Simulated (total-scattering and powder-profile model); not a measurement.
# G(r) of Al₃GaN₄ with X-rays and with neutrons

Al₃GaN₄ (space group Pm, No. 6), with a = 5.038 Å, b = 3.125 Å, c = 5.411 Å and β = 90.0° (computed by DFT). Both functions were computed from this structure, cut at Q = 22 Å⁻¹.

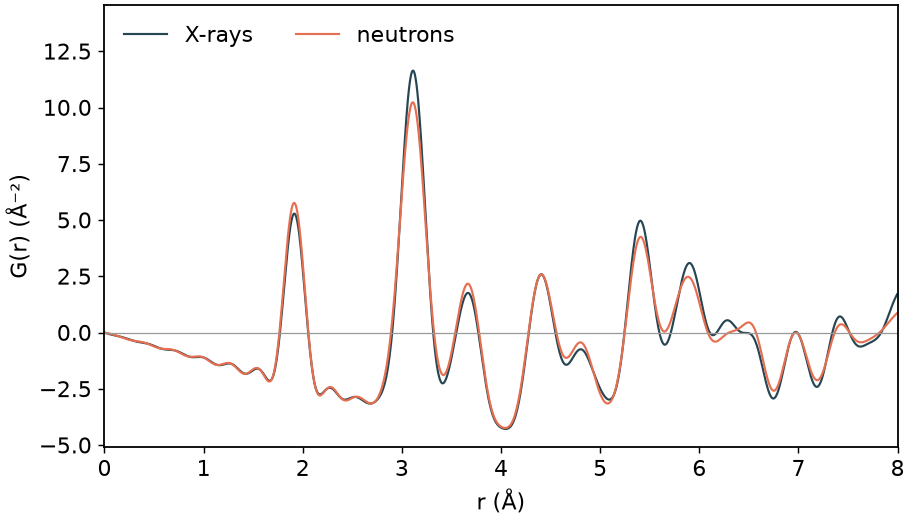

Every pair of atoms contributes at the same distance to both curves, but not with the same weight, since it counts by the product of what both atoms scatter. Ga–Ga pairs, nearest at 3.13 Å, have a weight of 6.40 with X-rays and 1.12 with neutrons (1 would be a pair of average scatterers). X-rays weigh atoms by their electrons (Ga 31, Al 13 and N 7), neutrons by nuclear scattering lengths (Ga 7.3 fm, Al 3.4 fm and N 9.4 fm). The structure is taken as given: this run doesn't tell whether it is the form that the compound takes at room conditions.
